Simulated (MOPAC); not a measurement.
# NH3 (ammonia) at RM1

What is the adiabatic ionisation energy of NH3 (ammonia) at RM1? 

Program for the calculation: MOPAC 23.2.5.

3 further runs of the same task are left out: 3 set aside as unsound or not needed.

**What was measured.**

From NIST CCCBDB, for the gas: adiabatic ionisation energy 10.07 eV; dipole moment 1.47 D.

Active Thermochemical Tables quotes, for the gas at 298.15 K: heat of formation -10.9 kcal/mol.

How close the calculation comes is told below.

## 1. The system as given

The species is NH3 (4 atoms), meant as a singlet with charge 0. SMILES: `N`. All atoms were displaced at random from a relaxed shape. The run starts from this shape.

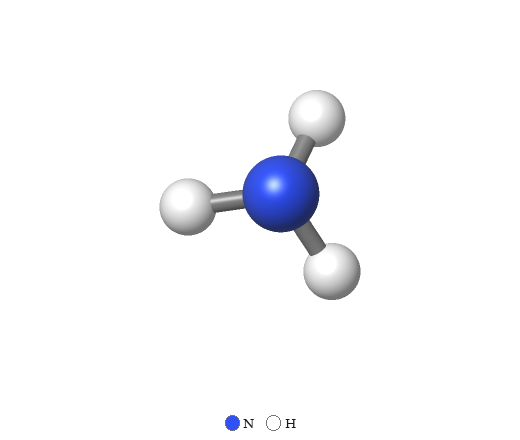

Viewed from a chosen angle; nitrogen blue, hydrogen white.

## 2. A geometry optimisation at RM1

h3n.mop

```
EF DISP PRECISE CHARGE=0 CYCLES=300 BONDS GNORM=0.01 RM1 THREADS=1 AUX(PRECISION=6)
RM1 optimise

N     -0.064789 1     0.241515 1     0.108381 1
H      0.467461 1    -0.302656 1     0.746423 1
H     -0.910723 1    -0.295841 1    -0.115186 1
H      0.466852 1     0.362498 1    -0.767086 1
```

On the command line:

```sh
$ mopac h3n.mop
```

h3n.out:

```text
MOPAC v23.2.5
RM1 CALCULATION RESULTS
[...]
 *  GNORM      - EXIT WHEN GRADIENT NORM DROPS BELOW 0.010
[...]
           Empirical Formula: H3 N  =     4 atoms
      MOLECULAR POINT GROUP   :   C1
[...]
 CYCLE:     1 TIME:   0.000 TIME LEFT:  2.00D  GRAD.:    44.599 HEAT: -6.130542
[...]
 CYCLE:    12 TIME:   0.000 TIME LEFT:  2.00D  GRAD.:     0.001 HEAT: -7.102699
[...]
     SCF FIELD WAS ACHIEVED
[...]
                              SUM =         -7.10270 KCAL/MOL = FINAL HEAT OF FORMATION
          TOTAL ENERGY            =       -252.95589 EV
          ELECTRONIC ENERGY       =       -439.45521 EV
          CORE-CORE REPULSION     =        186.49932 EV
          COSMO AREA              =         47.46 SQUARE ANGSTROMS
          COSMO VOLUME            =         29.78 CUBIC ANGSTROMS
          GRADIENT NORM           =          0.00100          =       0.00050 PER ATOM
          IONIZATION POTENTIAL    =          9.835579 EV
          HOMO LUMO ENERGIES (EV) =         -9.836  3.687
          NO. OF FILLED LEVELS    =          4
          MOLECULAR WEIGHT        =         17.0304         POINT GROUP:  C3v
[...]
                             CARTESIAN COORDINATES
   1    N       -0.059897684     0.202898003     0.086213613
   2    H        0.480536517    -0.261514554     0.785028660
   3    H       -0.934044982    -0.242191279    -0.097779013
   4    H        0.458864339     0.411665459    -0.740461810
           Empirical Formula: H3 N  =     4 atoms
      MOLECULAR POINT GROUP   :   C3v
[...]
              NET ATOMIC CHARGES AND DIPOLE CONTRIBUTIONS
  ATOM NO.   TYPE          CHARGE      No. of ELECS.   s-Pop       p-Pop
    1          N          -0.514075        5.5141     1.51434     3.99973
    2          H           0.171358        0.8286     0.82864
    3          H           0.171359        0.8286     0.82864
    4          H           0.171359        0.8286     0.82864
 DIPOLE           X         Y         Z       TOTAL
 POINT-CHG.     0.152    -0.577    -0.257     0.649
 HYBRID         0.216    -0.817    -0.364     0.920
 SUM            0.368    -1.394    -0.620     1.569
[...]
 * JOB ENDED NORMALLY *
[...]
```

Run time: 0.06 s. Hardware: 1 thread of AMD EPYC 9R45 (Zen 5), shared host.

Steps, from the record of the run:

```csv
step,energy from the first frame kept (eV),largest force (eV/Å)
0,0.0000,1.4522
1,-0.0233,0.6859
2,-0.0303,0.5117
3,-0.0373,0.2592
4,-0.0396,0.2561
5,-0.0411,0.2690
6,-0.0421,0.0325
7,-0.0421,0.0129
8,-0.0422,0.0090
9,-0.0422,0.0034
10,-0.0422,0.0012
11,-0.0422,0.0000
```

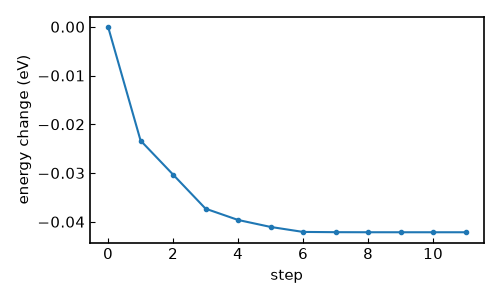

Energy along the run.

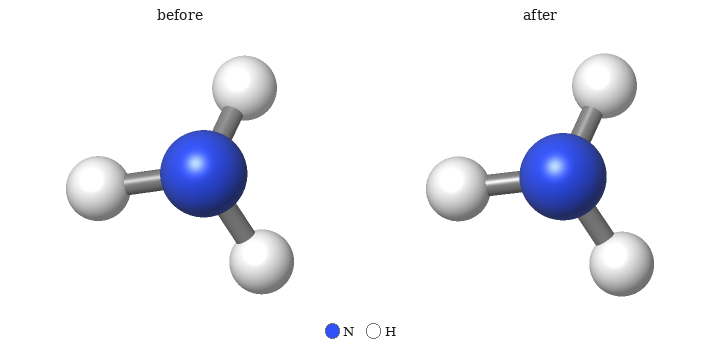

Before and after, at one scale.

After the run. Bond lengths: N1–H2 0.998 Å, N1–H3 0.998 Å, N1–H4 0.998 Å. Angles: H2–N1–H3 113.3°, H2–N1–H4 113.3°, H3–N1–H4 113.3°.

## 3. The doublet cation: a geometry optimisation at RM1

run.mop

```
RM1 DISP GNORM=0.05 CHARGE=1 CYCLES=300 DOUBLET AUX(PRECISION=9) THREADS=1
RM1 optimise

N     -0.059898 +1     0.202898 +1     0.086214 +1
H      0.480537 +1    -0.261515 +1     0.785029 +1
H     -0.934045 +1    -0.242191 +1    -0.097779 +1
H      0.458864 +1     0.411665 +1    -0.740462 +1
```

On the command line:

```sh
$ mopac run.mop
```

run.out:

```text
MOPAC v23.2.5
RM1 CALCULATION RESULTS
[...]
 *  GNORM      - EXIT WHEN GRADIENT NORM DROPS BELOW 0.050
[...]
           Empirical Formula: H3 N  =     4 atoms
      MOLECULAR POINT GROUP   :   C3v
[...]
 CYCLE:     1 TIME:   0.000 TIME LEFT:  2.00D  GRAD.:    64.359 HEAT:  209.1891
[...]
 CYCLE:    16 TIME:   0.000 TIME LEFT:  2.00D  GRAD.:     0.030 HEAT:  202.6559
[...]
     SCF FIELD WAS ACHIEVED
[...]
                              SUM =        202.65588 KCAL/MOL = FINAL HEAT OF FORMATION
          TOTAL ENERGY            =       -243.85990 EV
          ELECTRONIC ENERGY       =       -427.35140 EV
          CORE-CORE REPULSION     =        183.49150 EV
          COSMO AREA              =         47.90 SQUARE ANGSTROMS
          COSMO VOLUME            =         30.07 CUBIC ANGSTROMS
          GRADIENT NORM           =          0.03031          =       0.01516 PER ATOM
          IONIZATION POTENTIAL    =         22.781609 EV
          ALPHA SOMO LUMO (EV)    =        -22.782 -6.325
          BETA  SOMO LUMO (EV)    =        -25.772 -8.514
          NO. OF ALPHA ELECTRONS  =          4
          NO. OF BETA  ELECTRONS  =          3
          MOLECULAR WEIGHT        =         17.0304         POINT GROUP:  D3h
[...]
                             CARTESIAN COORDINATES
   1    N       -0.032408219     0.098880270     0.039929361
   2    H        0.474519818    -0.148431046     0.886187762
   3    H       -1.020856327    -0.124909202    -0.044379047
   4    H        0.449214550     0.569062424    -0.722478220
           Empirical Formula: H3 N  =     4 atoms
      MOLECULAR POINT GROUP   :   D3h
[...]
              NET ATOMIC CHARGES AND DIPOLE CONTRIBUTIONS
  ATOM NO.   TYPE          CHARGE      No. of ELECS.   s-Pop       p-Pop
    1          N           0.062031        4.9380     1.48514     3.45283
    2          H           0.312674        0.6873     0.68733
    3          H           0.312628        0.6874     0.68737
    4          H           0.312667        0.6873     0.68733
 DIPOLE           X         Y         Z       TOTAL
 POINT-CHG.     0.000    -0.001    -0.001     0.001
 HYBRID        -0.000    -0.000    -0.000     0.000
 SUM            0.000    -0.001    -0.001     0.001
[...]
                    (S**2)  =    0.771088
[...]
 * JOB ENDED NORMALLY *
[...]
```

It took 0.06 s on 1 thread of AMD EPYC 9R45 (Zen 5), shared host.

Step by step:

| step | energy from the first frame kept (eV) | largest force (eV/Å) |
| --- | --- | --- |
| 0 | 0.0000 | 1.6562 |
| 1 | -0.0788 | 2.5330 |
| 2 | -0.2448 | 1.2631 |
| 3 | -0.2619 | 0.6469 |
| 4 | -0.2758 | 0.2892 |
| 5 | -0.2817 | 0.1991 |
| 6 | -0.2826 | 0.0675 |
| 7 | -0.2830 | 0.1258 |
| 8 | -0.2832 | 0.0530 |
| 9 | -0.2833 | 0.0146 |
| 10 | -0.2833 | 0.0095 |
| 11 | -0.2833 | 0.0184 |
| 12 | -0.2833 | 0.0102 |
| 13 | -0.2833 | 0.0058 |
| 14 | -0.2833 | 0.0026 |
| 15 | -0.2833 | 0.0009 |

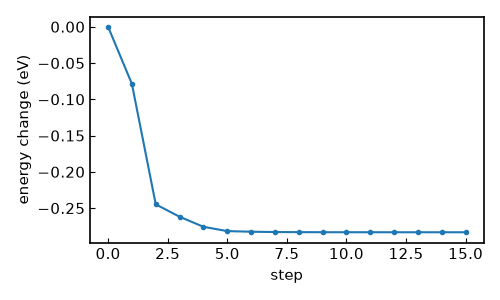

Energy along the run.

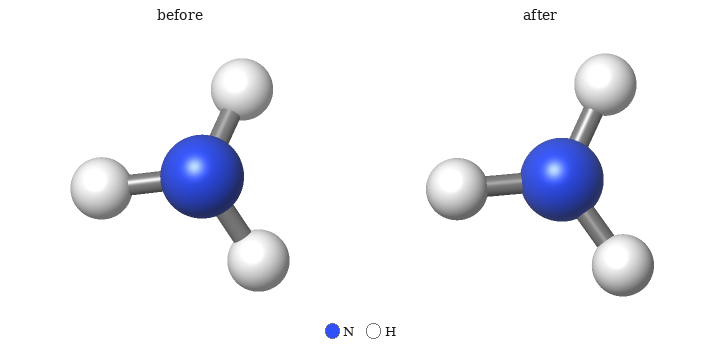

Before and after, at one scale.

After the run. Bond lengths: N1–H2 1.017 Å, N1–H3 1.017 Å, N1–H4 1.017 Å. Angles: H2–N1–H3 120.0°, H2–N1–H4 120.0°, H3–N1–H4 120.0°.

## 4. Results

Level: RM1.

| quantity | value |
| --- | --- |
| run 1, RM1: total energy at the end | -9.29596 Eh |
| run 1, RM1: dipole moment | 1.57 D |
| run 1, RM1: HOMO energy | -9.84 eV |
| run 1, RM1: LUMO energy | 3.69 eV |
| run 1, RM1: HOMO–LUMO gap | 13.52 eV |
| run 1, RM1: heat of formation | -7.1 kcal/mol |
| doublet cation: total energy at the end | -8.96169 Eh |
| doublet cation: HOMO energy (over α and β) | -22.78 eV |
| doublet cation: LUMO energy (over α and β) | -8.51 eV |
| doublet cation: heat of formation | 202.7 kcal/mol |
| doublet cation: ⟨S²⟩ | 0.771 |
| adiabatic ionisation energy (to the doublet cation, no zero-point term) | 9.096 eV |

**Reading.** The adiabatic ionisation energy (to the doublet cation, no zero-point term) is 9.10 eV (210 kcal/mol). The measured adiabatic value is 10.07 eV (NIST CCCBDB), which includes the change in zero-point energy. The optimisation (run 1, RM1) took 11 steps and changed the energy by -0.042 eV. Experiment gives 1.47 D for the dipole moment (NIST CCCBDB), so the computed value is 0.10 D (7 %) too high. The measured heat of formation at 298 K is -10.9 kcal/mol (Active Thermochemical Tables); the method is off by +3.8 kcal/mol. The optimisation (doublet cation) took 15 steps and changed the energy by -0.283 eV.
